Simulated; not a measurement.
## S_i (4-fold void) in MgSc2S4 (Fd-3m), charge −2

One charge state (−2) of a self-interstitial in MgSc2S4 (Fd-3m), run in a cell of 56 host atoms with 1 S put in.

Method: plane-wave PAW DFT, PBEsol; relaxation and single points of a defect supercell at fixed charge in a uniform background.

## (1) Set-up

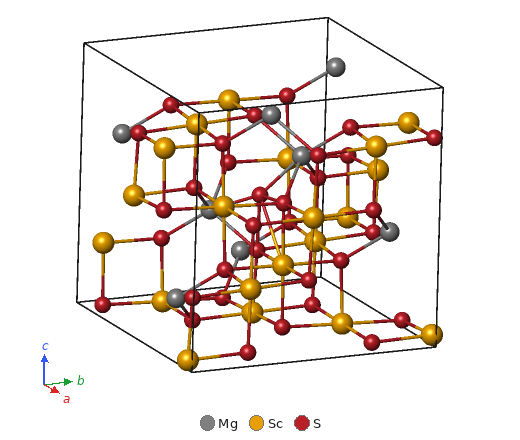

The cell as given, slightly off an axis (magnesium grey, scandium orange, sulfur red). Some periodic images of atoms are drawn too.

The cell holds 57 atoms: 8 Mg, 16 Sc and 33 S. Its edges and angles: a = 10.581 Å, b = 10.581 Å, c = 10.581 Å, α = 90.0°, β = 90.0°, γ = 90.0°. It derives from MgSc2S4 (space group Fd-3m). Nearest the centre at fractional (0.162, 0.125, 0.088): S57 at 0.00 Å, Mg1 at 2.36 Å, Mg5 at 2.36 Å, S25 at 2.36 Å, S49 at 2.36 Å, S53 at 2.79 Å, S46 at 2.79 Å, S37 at 3.16 Å. The cell carries charge −2.

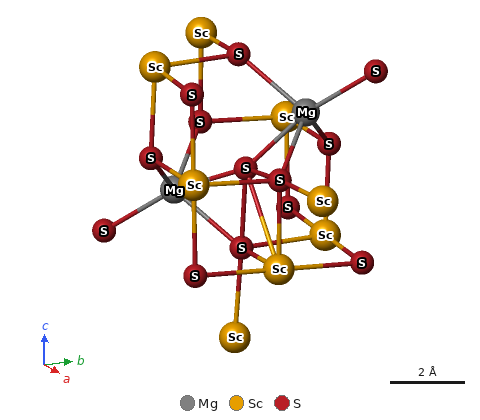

The atoms within 5 Å of the centre.

The host's dielectric constants go in as inputs: 6.61 for the electrons alone, 15.67 with the ions, from a response run on this crystal (DFPT, PBEsol) at that run's own cell.

The cell's shortest repeat is 10.6 Å.

The total moment is held at 2 μB.

## (2) Geometry, PBEsol

Each atom starts 0.05 Å or so off its site in a random direction: a symmetric start keeps its symmetry, and would miss off-centre moves and Jahn–Teller distortions. Forces are taken at one point at (¼, ¼, ¼). The cell holds 2 electrons more than the neutral one, with a uniform background that keeps it neutral on the whole. The moment is locked at 2 μB to get this spin state; other moments, where tried, are runs of their own.

The input, qm2_M2.relax/input.yaml:

```yaml
crystal:
  lattice:
    - [10.58071308, 0.0, 0.0]
    - [0.0, 10.58071308, 0.0]
    - [0.0, 0.0, 10.58071308]
  atoms:
    - { symbol: Mg, position: [0.0, 0.0, 0.0] }
    - { symbol: Mg, position: [0.0, 0.5, 0.5] }
    - { symbol: Mg, position: [0.5, 0.0, 0.5] }
    - { symbol: Mg, position: [0.5, 0.5, 0.0] }
    - { symbol: Mg, position: [0.25, 0.25, 0.25] }
    - { symbol: Mg, position: [0.25, 0.75, 0.75] }
    - { symbol: Mg, position: [0.75, 0.25, 0.75] }
    - { symbol: Mg, position: [0.75, 0.75, 0.25] }
    - { symbol: Sc, position: [0.125, 0.125, 0.625] }
    - { symbol: Sc, position: [0.125, 0.625, 0.125] }
    - { symbol: Sc, position: [0.625, 0.125, 0.125] }
    - { symbol: Sc, position: [0.625, 0.625, 0.625] }
    - { symbol: Sc, position: [0.375, 0.375, 0.625] }
    - { symbol: Sc, position: [0.375, 0.875, 0.125] }
    - { symbol: Sc, position: [0.875, 0.375, 0.125] }
    - { symbol: Sc, position: [0.875, 0.875, 0.625] }
    - { symbol: Sc, position: [0.375, 0.125, 0.875] }
    - { symbol: Sc, position: [0.375, 0.625, 0.375] }
    - { symbol: Sc, position: [0.875, 0.125, 0.375] }
    - { symbol: Sc, position: [0.875, 0.625, 0.875] }
    - { symbol: Sc, position: [0.125, 0.375, 0.875] }
    - { symbol: Sc, position: [0.125, 0.875, 0.375] }
    - { symbol: Sc, position: [0.625, 0.375, 0.375] }
    - { symbol: Sc, position: [0.625, 0.875, 0.875] }
    - { symbol: S, position: [0.38308278, 0.11691722, 0.11691722] }
    - { symbol: S, position: [0.38308278, 0.61691722, 0.61691722] }
    - { symbol: S, position: [0.88308278, 0.11691722, 0.61691722] }
    - { symbol: S, position: [0.88308278, 0.61691722, 0.11691722] }
    - { symbol: S, position: [0.36691722, 0.36691722, 0.86691722] }
    - { symbol: S, position: [0.36691722, 0.86691722, 0.36691722] }
    - { symbol: S, position: [0.86691722, 0.36691722, 0.36691722] }
    - { symbol: S, position: [0.86691722, 0.86691722, 0.86691722] }
    - { symbol: S, position: [0.36691722, 0.13308278, 0.63308278] }
    - { symbol: S, position: [0.36691722, 0.63308278, 0.13308278] }
    - { symbol: S, position: [0.86691722, 0.13308278, 0.13308278] }
    - { symbol: S, position: [0.86691722, 0.63308278, 0.63308278] }
    - { symbol: S, position: [0.11691722, 0.11691722, 0.38308278] }
    - { symbol: S, position: [0.11691722, 0.61691722, 0.88308278] }
    - { symbol: S, position: [0.61691722, 0.11691722, 0.88308278] }
    - { symbol: S, position: [0.61691722, 0.61691722, 0.38308278] }
    - { symbol: S, position: [0.38308278, 0.38308278, 0.38308278] }
    - { symbol: S, position: [0.38308278, 0.88308278, 0.88308278] }
    - { symbol: S, position: [0.88308278, 0.38308278, 0.88308278] }
    - { symbol: S, position: [0.88308278, 0.88308278, 0.38308278] }
    - { symbol: S, position: [0.13308278, 0.36691722, 0.63308278] }
    - { symbol: S, position: [0.13308278, 0.86691722, 0.13308278] }
    - { symbol: S, position: [0.63308278, 0.36691722, 0.13308278] }
    - { symbol: S, position: [0.63308278, 0.86691722, 0.63308278] }
    - { symbol: S, position: [0.13308278, 0.13308278, 0.86691722] }
    - { symbol: S, position: [0.13308278, 0.63308278, 0.36691722] }
    - { symbol: S, position: [0.63308278, 0.13308278, 0.36691722] }
    - { symbol: S, position: [0.63308278, 0.63308278, 0.86691722] }
    - { symbol: S, position: [0.11691722, 0.38308278, 0.11691722] }
    - { symbol: S, position: [0.11691722, 0.88308278, 0.61691722] }
    - { symbol: S, position: [0.61691722, 0.38308278, 0.61691722] }
    - { symbol: S, position: [0.61691722, 0.88308278, 0.11691722] }
    - { symbol: S, position: [0.161988, 0.125, 0.088012] }
  host:
    repeats: [1, 1, 1]
    atoms:
      - { symbol: Mg, position: [0.0, 0.0, 0.0] }
      - { symbol: Mg, position: [0.0, 0.5, 0.5] }
      # ... 54 more atoms of the perfect host
total_charge: -2
basis:
  ecutwfc: 420
  xc_grid: 2
hamiltonian:
  xc: pbesol
kpoints:
  mp_grid: { grid: [1, 1, 1], shift: [0.25, 0.25, 0.25] }
magnetization:
  spin_polarized: true
  initial_magnetization: 2
  spin_locking: { lock_magnetization: hard }
scf:
  occupations: { method: fixed }
  max_iter: 60
output:
  forces: true
  charged_corrections:
    epsilon: 6.61
    static_epsilon: 15.67
    defect_position: [0.161988, 0.125, 0.088012]
relax:
  f_tol: 0.02
  max_steps: 80
  random_displacement: { amplitude: 0.05, seed: 8787 }
checkpoint:
  write: "../qm2_M2.relax.run"
  compress: false
  write_wavefunctions: true
  write_every: 100000
```

Run with:

```bash
$ dft run input.yaml --threads 4 --pin off --max-ram 14131MiB --backend cpu --events-out ev --progress --plain --runs-dir out
```

Numbers of over 12 decimals in the logs are rounded to 6 here.

Log:

```text
[... repeated set-up lines and file paths are left out, and long positions are rounded to six places ...]
Engine: dft, aarch64-unknown-linux-gnu
Pseudopotentials: kind: paw
Pseudopotential: Mg, paw, valence charge 10, recommended cutoff 420 eV (normal), Mg.paw
Pseudopotential: Sc, paw, valence charge 11, recommended cutoff 420 eV (normal), Sc.paw
Pseudopotential: S, paw, valence charge 6, recommended cutoff 420 eV (normal), S.paw
Functional definition: PBEsol
  exchange = pbesol_x
  correlation = pbesol_c
Crystal: 57 atoms, lattice volume = 1184.527 Å³
Basis set: ecut = 420 eV, 23031 PW (Γ), exchange–correlation on 144×144×144 points (8 copies of the dense FFT grid, shifted against one another)
Bands: 286, of which v1, the nominal top of the filled ones, is band 228 counted from 1 (227 counted from 0)
Symmetry: 1 space group operations
k-points: 1
Non-local potential: Mg, projectors of the file, l = 0: 3, l = 1: 2, l = 2: 1
Non-local potential: Sc, projectors of the file, l = 0: 3, l = 1: 2, l = 2: 3, l = 3: 1
Non-local potential: S, projectors of the file, l = 0: 2, l = 1: 2, l = 2: 2
PAW form: soft (Blöchl's): semilocal exchange-correlation on the pseudo side does not see the compensation charge
PAW frozen core: Mg, regenerated for the run's functional, and the local potential with it (the file was generated under x = pbe(κ = 0.804, μ = 0.219515), c = pbe(β = 0.066725))
PAW frozen core: Sc, regenerated for the run's functional, and the local potential with it (the file was generated under x = pbe(κ = 0.804, μ = 0.219515), c = pbe(β = 0.066725))
PAW frozen core: S, regenerated for the run's functional, and the local potential with it (the file was generated under x = pbe(κ = 0.804, μ = 0.219515), c = pbe(β = 0.066725))
PAW one-centre angular grid: Mg, 110 points (default); XC on 64 Gauss nodes
PAW one-centre angular grid: Sc, 590 points (default); XC on 64 Gauss nodes
PAW one-centre angular grid: S, 110 points (default); XC on 64 Gauss nodes
Initial density: superposition of atomic densities (chi_scale 0.1, normalization cell, long waves kept (reshape's long-wave potential 0.14 eV rms))
Starting moments: Σ|m| = 2 μB on 57 of 57 sites
Initial wavefunctions: pseudopotential atomic-orbital guess
Functional: x = pbesol(κ = 0.804, μ = 0.123457), c = pbesol(β = 0.046)
SCF iter   1: F=—  HF=-78370.838153 eV  |F-HF|=—  |Δ(HF+E_count)|=         —  Δρ=2.05e-2 (↑2.05e-2 ↓2.02e-2)  dr2=7.07e1  dr2_m=5.71e-2  M=2.000 μB ∫|m|=2.003 μB  β_m=0.30  ethr=3.10e-3  ⟨swp⟩=4.0  Hψ=1702  notcnv=0  defer=104
preconditioner: auto → Resta (q_TF=auto, 2.327 Å⁻¹)  ε∞=6.8  [insulator: Δε(μ)=0.055 eV  Ē_g=7.290 eV  n_scr=250 (ndim 8)  ℏωp=17.5 eV  f_vac=0.000  ε∞_Penn≈6.8]
spin=Collinear: Resta preconditioning applied to the charge; magnetization (m = ρ↑ − ρ↓) channel mixes plain (no charge-response kernel on spin).
SCF iter   2: F=—  HF=-78364.192374 eV  |F-HF|=—  |Δ(HF+E_count)|=    6.65e0  Δρ=1.25e-2 (↑1.25e-2 ↓1.24e-2)  dr2=1.31e1  dr2_m=1.08e-1  M=2.000 μB ∫|m|=2.008 μB  β_m=0.36  ethr=3.10e-3  ⟨swp⟩=4.5  Hψ=909  notcnv=0  defer=104
SCF iter   3: F=—  HF=-78362.554033 eV  |F-HF|=—  |Δ(HF+E_count)|=    1.64e0  Δρ=8.29e-3 (↑8.18e-3 ↓8.29e-3)  dr2=5.42e0  dr2_m=4.82e-2  M=2.000 μB ∫|m|=2.018 μB  β_m=0.65  ethr=2.88e-3  ⟨swp⟩=1.5  Hψ=613  notcnv=0  defer=107
SCF iter   4: F=—  HF=-78361.713535 eV  |F-HF|=—  |Δ(HF+E_count)|=   8.40e-1  Δρ=2.28e-3 (↑2.04e-3 ↓2.28e-3)  dr2=4.25e-1  dr2_m=1.99e-3  M=2.000 μB ∫|m|=2.133 μB  β_m=0.69  ethr=1.19e-3  ⟨swp⟩=2.5  Hψ=745  notcnv=0  defer=108
SCF iter   5: F=—  HF=-78361.705945 eV  |F-HF|=—  |Δ(HF+E_count)|=   7.59e-3  Δρ=1.10e-3 (↑1.10e-3 ↓9.00e-4)  dr2=9.57e-2  dr2_m=4.59e-4  M=2.000 μB ∫|m|=2.141 μB  β_m=0.72  ethr=9.32e-5  ⟨swp⟩=3.0  Hψ=895  notcnv=0  defer=112
SCF iter   6: F=—  HF=-78361.716532 eV  |F-HF|=—  |Δ(HF+E_count)|=   1.06e-2  Δρ=4.07e-4 (↑4.07e-4 ↓3.67e-4)  dr2=1.07e-2  dr2_m=1.36e-4  M=2.000 μB ∫|m|=2.153 μB  β_m=0.79  ethr=2.10e-5  ⟨swp⟩=3.0  Hψ=670  notcnv=0  defer=112
SCF iter   7: F=—  HF=-78361.722654 eV  |F-HF|=—  |Δ(HF+E_count)|=   6.12e-3  Δρ=1.93e-4 (↑1.93e-4 ↓1.75e-4)  dr2=2.84e-3  dr2_m=1.79e-5  M=2.000 μB ∫|m|=2.152 μB  β_m=0.82  ethr=2.35e-6  ⟨swp⟩=2.0  Hψ=826  notcnv=0  defer=112
SCF iter   8: F=—  HF=-78361.725013 eV  |F-HF|=—  |Δ(HF+E_count)|=   2.36e-3  Δρ=9.25e-5 (↑9.25e-5 ↓7.83e-5)  dr2=6.38e-4  dr2_m=4.58e-6  M=2.000 μB ∫|m|=2.151 μB  β_m=0.78  ethr=6.23e-7  ⟨swp⟩=2.0  Hψ=1016  notcnv=0  defer=112
SCF iter   9: F=—  HF=-78361.725208 eV  |F-HF|=—  |Δ(HF+E_count)|=   1.95e-4  Δρ=3.09e-5 (↑3.09e-5 ↓2.75e-5)  dr2=5.47e-5  dr2_m=6.70e-7  M=2.000 μB ∫|m|=2.150 μB  β_m=0.87  ethr=1.40e-7  ⟨swp⟩=2.0  Hψ=908  notcnv=0  defer=112
SCF iter  10: F=—  HF=-78361.725254 eV  |F-HF|=—  |Δ(HF+E_count)|=   4.63e-5  Δρ=1.47e-5 (↑1.47e-5 ↓1.29e-5)  dr2=1.71e-5  dr2_m=1.21e-7  M=2.000 μB ∫|m|=2.150 μB  β_m=0.80  ethr=2.19e-9  ⟨swp⟩=5.0  Hψ=1840  notcnv=0
SCF iter  11: F=-78361.725254 eV  HF=-78361.725256 eV  |F-HF|=1.25e-6  |Δ(HF+E_count)|=   1.55e-6  Δρ=6.09e-6 (↑6.09e-6 ↓5.23e-6)  dr2=2.57e-6  dr2_m=2.18e-8  M=2.000 μB ∫|m|=2.150 μB  ethr=2.19e-9  ⟨swp⟩=4.0  Hψ=1400  notcnv=0
SCF 1 converged in 11 iterations: F = -78361.725254 eV  dr2 = 2.57e-6
  greatest PAW one-centre occupation: 1.000 electrons in one spin orbital (limit 2), on the Mg atom at site 4 (counted from 0), in its partial waves of l = 0
relax step   1: F+E_penalty+E_count = -78361.72525434 eV  Δ(F+E_penalty+E_count) = +0.000e0 eV  max|allowed force component| = 2.817e0 eV/Å  Δτ_max = 0.0000 Å  (11 SCF iters, dr2 threshold 1.00e-5 eV, accepted)
[... the SCF cycles and remarks between the steps are left out from here to the last step ...]
relax step   2: F+E_penalty+E_count = -78363.21264986 eV  Δ(F+E_penalty+E_count) = -1.487e0 eV  max|allowed force component| = 1.526e0 eV/Å  Δτ_max = 0.1948 Å  (6 SCF iters, dr2 threshold 1.00e-4 eV, accepted)
relax step   3: F+E_penalty+E_count = -78364.11078956 eV  Δ(F+E_penalty+E_count) = -8.981e-1 eV  max|allowed force component| = 9.191e-1 eV/Å  Δτ_max = 0.1955 Å  (6 SCF iters, dr2 threshold 1.00e-4 eV, accepted)
relax step   4: F+E_penalty+E_count = -78364.40983771 eV  Δ(F+E_penalty+E_count) = -2.990e-1 eV  max|allowed force component| = 6.629e-1 eV/Å  Δτ_max = 0.1949 Å  (6 SCF iters, dr2 threshold 1.00e-4 eV, accepted)
relax step   5: F+E_penalty+E_count = -78364.44753963 eV  Δ(F+E_penalty+E_count) = -3.770e-2 eV  max|allowed force component| = 3.271e-1 eV/Å  Δτ_max = 0.2000 Å  (6 SCF iters, dr2 threshold 1.00e-4 eV, accepted)
[...]
relax step  13: F+E_penalty+E_count = -78364.90481604 eV  Δ(F+E_penalty+E_count) = -1.888e-2 eV  max|allowed force component| = 2.462e-1 eV/Å  Δτ_max = 0.1009 Å  (9 SCF iters, dr2 threshold 1.21e-6 eV, accepted)
relax step  14: F+E_penalty+E_count = -78364.88964790 eV  Δ(F+E_penalty+E_count) = +1.517e-2 eV  max|allowed force component| = 8.631e-1 eV/Å  Δτ_max = 0.1955 Å  (8 SCF iters, dr2 threshold 3.55e-5 eV, rejected (line search))
relax step  15: F+E_penalty+E_count = -78364.93956025 eV  Δ(F+E_penalty+E_count) = -3.474e-2 eV  max|allowed force component| = 2.244e-1 eV/Å  Δτ_max = 0.0960 Å  (10 SCF iters, accepted)
relax step  16: F+E_penalty+E_count = -78364.93916756 eV  Δ(F+E_penalty+E_count) = +3.927e-4 eV  max|allowed force component| = 2.268e-1 eV/Å  Δτ_max = 0.1000 Å  (7 SCF iters, dr2 threshold 4.18e-5 eV, rejected (line search))
relax step  17: F+E_penalty+E_count = -78364.95869501 eV  Δ(F+E_penalty+E_count) = -1.913e-2 eV  max|allowed force component| = 1.064e-1 eV/Å  Δτ_max = 0.0486 Å  (9 SCF iters, accepted)
relax step  18: F+E_penalty+E_count = -78364.96053241 eV  Δ(F+E_penalty+E_count) = -1.837e-3 eV  max|allowed force component| = 4.157e-2 eV/Å  Δτ_max = 0.0258 Å  (7 SCF iters, dr2 threshold 2.54e-6 eV, accepted)
relax step  19: F+E_penalty+E_count = -78364.96093225 eV  Δ(F+E_penalty+E_count) = -3.998e-4 eV  max|allowed force component| = 3.118e-2 eV/Å  Δτ_max = 0.0180 Å  (8 SCF iters, accepted)
SCF iter   1: F=—  HF=-78364.960565 eV  |F-HF|=—  |Δ(HF+E_count)|=         —  Δρ=9.65e-5 (↑9.65e-5 ↓9.58e-5)  dr2=4.58e-4  dr2_m=5.00e-6  M=2.000 μB ∫|m|=2.146 μB  β_m=0.30  ethr=8.94e-7  ⟨swp⟩=5.0  Hψ=1057  notcnv=0  defer=112
SCF iter   2: F=—  HF=-78364.960521 eV  |F-HF|=—  |Δ(HF+E_count)|=   4.45e-5  Δρ=6.81e-5 (↑6.56e-5 ↓6.81e-5)  dr2=1.84e-4  dr2_m=1.83e-6  M=2.000 μB ∫|m|=2.146 μB  β_m=0.57  ethr=1.00e-7  ⟨swp⟩=1.0  Hψ=612  notcnv=0  defer=111
SCF iter   3: F=—  HF=-78364.960498 eV  |F-HF|=—  |Δ(HF+E_count)|=   2.22e-5  Δρ=1.95e-5 (↑1.95e-5 ↓1.58e-5)  dr2=1.77e-5  dr2_m=3.27e-7  M=2.000 μB ∫|m|=2.146 μB  β_m=0.57  ethr=4.03e-8  ⟨swp⟩=2.0  Hψ=764  notcnv=0  defer=106
SCF iter   4: F=—  HF=-78364.961409 eV  |F-HF|=—  |Δ(HF+E_count)|=   9.10e-4  Δρ=5.75e-6 (↑5.75e-6 ↓5.62e-6)  dr2=1.85e-6  dr2_m=9.34e-9  M=2.000 μB ∫|m|=2.146 μB  β_m=0.69  ethr=3.87e-9  ⟨swp⟩=2.0  Hψ=711  notcnv=0  defer=106
SCF iter   5: F=—  HF=-78364.961409 eV  |F-HF|=—  |Δ(HF+E_count)|=   1.99e-7  Δρ=2.20e-6 (↑2.20e-6 ↓1.73e-6)  dr2=3.34e-7  dr2_m=2.91e-9  M=2.000 μB ∫|m|=2.146 μB  β_m=0.71  ethr=4.06e-10  ⟨swp⟩=2.0  Hψ=697  notcnv=0  defer=106
SCF iter   6: F=-78364.961409 eV  HF=-78364.961409 eV  |F-HF|=1.62e-8  |Δ(HF+E_count)|=   1.28e-8  Δρ=8.55e-7 (↑8.55e-7 ↓7.27e-7)  dr2=5.60e-8  dr2_m=3.67e-10  M=2.000 μB ∫|m|=2.146 μB  ethr=2.19e-11  ⟨swp⟩=3.5  Hψ=1493  notcnv=0
SCF 20 converged in 6 iterations: F = -78364.961409 eV  dr2 = 5.60e-8
relax step  20: F+E_penalty+E_count = -78364.96140889 eV  Δ(F+E_penalty+E_count) = -4.766e-4 eV  max|allowed force component| = 5.635e-3 eV/Å  Δτ_max = 0.0052 Å  (6 SCF iters, accepted)
NSCF: frozen V_eff on 1 k-points
the band table was solved once a step of the walk had ended and its energy, with any forces and stress, was formed, with the checks that follow a solve (2453 applications of the Hamiltonian). They found nothing against the state; [...]
SCF converged after 6 iterations
Stability checked in part: among states of this total moment the steps that led to this state did not find it unstable. No probe was made; neither looks for a lower state of another moment (fixed_total_moment; see scf.lower_state_search)
Magnetization: 2.0000 μB (229.0000 up, 227.0000 down)
Absolute magnetization: 2.1468 μB (∫|ρ↑−ρ↓|, with the PAW one-centre terms)
Spin contamination: 0.0015 ħ² per cell (⟨S²⟩ above its minimum at these occupations)
Per-site moments (μB) at R_I (Å): [(0.0050893, 0.992192), (0.00711168, 1.000021), (0.00875021, 1.004803), [... 54 left out ...]
Free energy (F): -78364.961409 eV
Harris-Foulkes:  -78364.961409 eV  (|F-HF|=1.62e-8)
Internal energy: -78364.961409 eV  (E = F + TS)
E sigma→0 (E₀):  -78364.961409 eV
Fermi energy:    8.032128 (↑ 8.038679, ↓ 6.142629) eV
--- Per-component energies (eV) ---
  E_band       = -5707.397867
  E_kinetic    = 8390.844429
  E_local      = -33332.229585  (includes V_loc(G=0)·N_el)
  E_nonlocal   = 3017.165076
  E_hartree    = 11875.074636
  E_xc         = -5117.135324
  E_vxc        = -5319.252666  (∫ρ·V_xc dr)
  E_paw        = -36429.939191  (= ΣΔE_a)
  E_vpaw       = -2214.075480  (= ΣTr[D̂ρ^β])
  E_aug_tail   = 0.000190  (compensation charges beyond the density's cutoff)
  E_ewald      = -26773.321266
  E_core_change = 4.579626  (= ΣΔE_core)
  E_smearing   = -0.000000  (= −TS)
  E_closure    = 0.000000  (closes the sum)
  E_deformation_potential = -27.393361  (in the stress; not in F)
  Σ components = -78364.961409   (vs F -78364.961409, Δ=0.00e0)
--- Forces (eV/Å), atoms counted from 1 ---
  atom   1  Mg     0.00061897     0.00070134     0.00034741
  atom   2  Mg     0.00012659     0.00019360    -0.00004486
  [... 2 atoms left out ...]
  atom   5  Mg     0.00006401     0.00018432     0.00093939
  [... 11 atoms left out ...]
  atom  17  Sc    -0.00020550     0.00196681     0.00013647
  [... 7 atoms left out ...]
  atom  25  S     -0.00200121    -0.00117900    -0.00328216
  [... 9 atoms left out ...]
  atom  35  S     -0.00035044     0.00104262     0.00087421
  [... 1 atom left out ...]
  atom  37  S      0.00105933     0.00140408    -0.00101724
  [... 8 atoms left out ...]
  atom  46  S     -0.00040434     0.00023845    -0.00063994
  [... 2 atoms left out ...]
  atom  49  S      0.00550119    -0.00563515     0.00382922
  [... 3 atoms left out ...]
  atom  53  S     -0.00098221     0.00015610    -0.00110933
  [... 3 atoms left out ...]
  atom  57  S     -0.00551322     0.00028462    -0.00465755
  max |Σ_I F_I| component: 2.31e-5 eV/Å
--- Charged-cell corrections in eV (Makov–Payne, q = -2.000 e, ε = 15.670) ---
  F (periodic)     = -78364.961409  (uncorrected; the corrections below are reported, never added to it)
  E_corr1          = +0.492836  (monopole, q²α_M/2εL)
  F Makov-Payne    = -78364.468573  (F + E_corr1; no measured alignment; for a localised charge, not one spread in a band: unchecked)
  no potential alignment in this run, which stands beside a crystal: run the host's input off dft write-host-input, and read the two finished runs by dft place-levels (neither reads a slab, a wire or a sheet, whose cell leaves a vacuum)
--- Band table (eV) ---
  k-point 0 ↑: bands = ["-68.3295", "-68.3292", "-68.3082", "-68.3022", [... 278 left out ...] "10.3419", "10.3610", "10.3961", "10.4198"]
  k-point 0 ↓: bands = ["-68.3261", "-68.3254", "-68.3057", "-68.2983", [... 278 left out ...] "10.3865", "10.4066", "10.4421", "10.4623"]
--- Relaxed structure (20 steps of the walk, 18 accepted, 0 SCFs on fresh bases) ---
  F+E_penalty+E_count = -78364.96140889 eV   max|allowed force component| = 5.635e-3 eV/Å
  atoms:
    - { symbol: Mg, position: [-0.007576, -0.009979, 0.013342] }
    - { symbol: Mg, position: [0.002539, 0.500460, 0.502867] }
    [... 2 atoms left out ...]
    - { symbol: Mg, position: [0.251878, 0.252927, 0.247089] }
    [... 11 atoms left out ...]
    - { symbol: Sc, position: [0.399050, 0.128243, 0.882097] }
    [... 7 atoms left out ...]
    - { symbol: S, position: [0.394316, 0.116977, 0.126685] }
    [... 9 atoms left out ...]
    - { symbol: S, position: [0.871042, 0.140068, 0.133472] }
    [... 1 atom left out ...]
    - { symbol: S, position: [0.117492, 0.114853, 0.371611] }
    [... 8 atoms left out ...]
    - { symbol: S, position: [0.138014, 0.864088, 0.136326] }
    [... 2 atoms left out ...]
    - { symbol: S, position: [0.034860, 0.138099, 0.827697] }
    [... 3 atoms left out ...]
    - { symbol: S, position: [0.114082, 0.390690, 0.127220] }
    [... 3 atoms left out ...]
    - { symbol: S, position: [0.178216, 0.135636, -0.030366] }
```

Run time: 8.6 min. Hardware: 4 threads of Arm Neoverse V2, shared host; peak memory 3.5 GiB; 34 min of CPU time.

[end of part 1 of 2]

[Logs are printed without paths, hosts, clocks, repeated set-up lines and the standing remarks that a program may print on its own settings, such as how far it seeks lower states.]

[Hosts, paths, dates, database ids (printed as entryN), source tags and the programs' standing remarks are cut or masked in the printed files.]

[A defect's name tells the site on which it was built; relaxed atoms can leave that site.]

[For some hosts the program warned that the k-mesh of the response run may be too coarse for force constants and the static dielectric constant; such warnings are not shown here.]
